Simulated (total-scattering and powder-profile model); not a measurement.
# Zn₃FeS₄: the same G(r) from short and from long data

Zn₃FeS₄ in the trigonal space group R3m, with a = 3.835 Å and c = 37.703 Å (computed by DFT). G(r) was computed from the structure for neutrons, with the data cut at Q = 16 and 40 Å⁻¹.

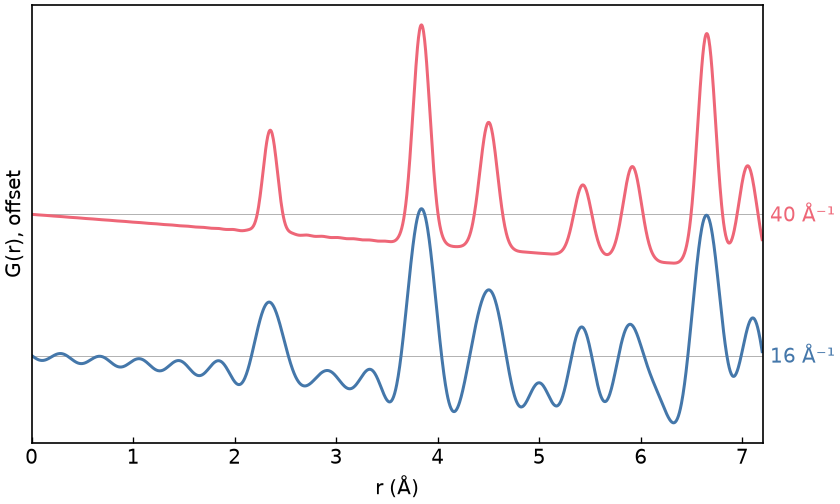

Two distances can be told apart only if they differ by about π/Q_max, which is 0.20 Å at 16 Å⁻¹ and 0.08 Å at 40 Å⁻¹. Thermal motion sets another limit: the pairs at the first distance alone give a peak about 0.16 Å wide, however far the data go. The cut also leaves ripples around every peak, with a period of about 2π/Q_max, 0.39 Å in the lowest curve. They are no distances, though they look like small peaks. Whether Zn₃FeS₄ takes this structure at room conditions isn't tested here.
